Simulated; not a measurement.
# CaO: n-type power factor against doping

CaO (space group P6₃/mmc, No. 194); a = 3.909 Å and c = 4.683 Å, at 600 K. Bands from the unnamed code (LDA, 18 × 18 × 12 k-points) were interpolated to a fine mesh. The curves assume rigid bands and one relaxation time τ for all carriers. The cell was relaxed with the same functional.

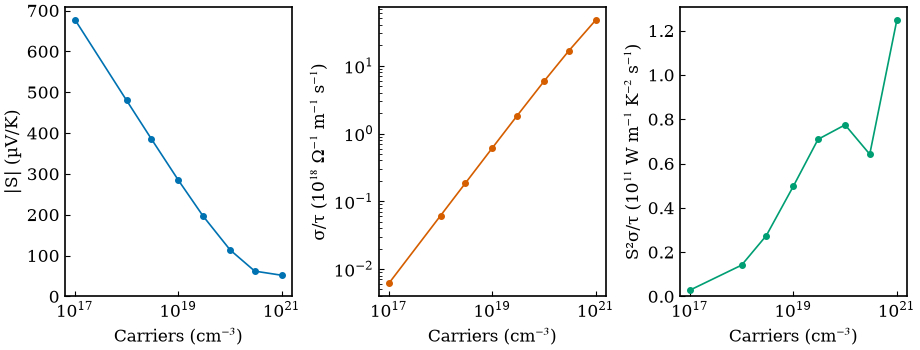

More electrons conduct better but lower |S|; S²σ weighs the two. Here S²σ/τ still rises at 10²¹ cm⁻³, the heaviest doping shown, where |S| is 52 µV/K. To turn this into a power factor one needs τ, which these bands don't give: with τ = 10 fs it would be 12 µW cm⁻¹ K⁻². Whether the crystal can be doped that far is another question. This is not the usual form of CaO, which has the space group Fm3̄m.

Values given without a source come from calculations.

Wall times in the study that this comes from, which may hold more runs than are used here (unnamed code, LDA, CaO, 4 atoms, cutoff 420 eV), all on 2 threads of Arm Neoverse V2, shared host:

| run | k-mesh | dense mesh | runs | wall time |
| --- | --- | --- | --- | --- |
| SCF | 6×6×4 | – | 1 | 0.7 s |
| cell relaxation | 9×9×6 | – | 2 | 4.5 to 10 s each |
| SCF, dense-mesh levels and bands, from a saved state | 9×9×6 | 18×18×12 | 1 | 7.2 s |
| SCF and states at listed k-points, from a saved state | 9×9×6 | – | 1 | 5.5 s |
